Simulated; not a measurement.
# TaC: thermal expansion from first principles

TaC in the cubic space group Fm3̄m, with a = 4.440 Å. Computed with PBEsol phonons from the program in the quasi-harmonic approximation.

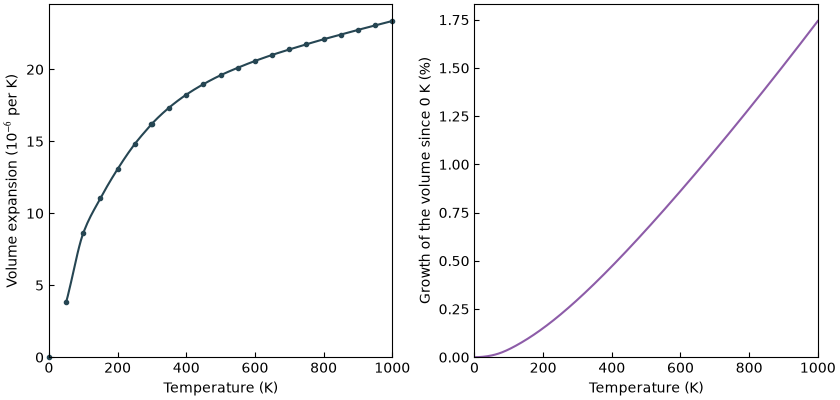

At 300 K the volume grows by 16.2 × 10⁻⁶ per kelvin, which is 5.4 × 10⁻⁶ for a length. From 0 to 1000 K the volume grows by 1.74 % in all. The quasi-harmonic approximation behind this lets the phonons depend on the volume and on nothing else, which fails near melting.

Cost of the run (DFPT phonons and thermal expansion, PBEsol, TaC, 2 atoms, k-mesh 16×16×16, cutoff 487.2 eV, q-mesh 4×4×4): 14 min of wall time on 8 threads of Arm Neoverse V1, shared host.
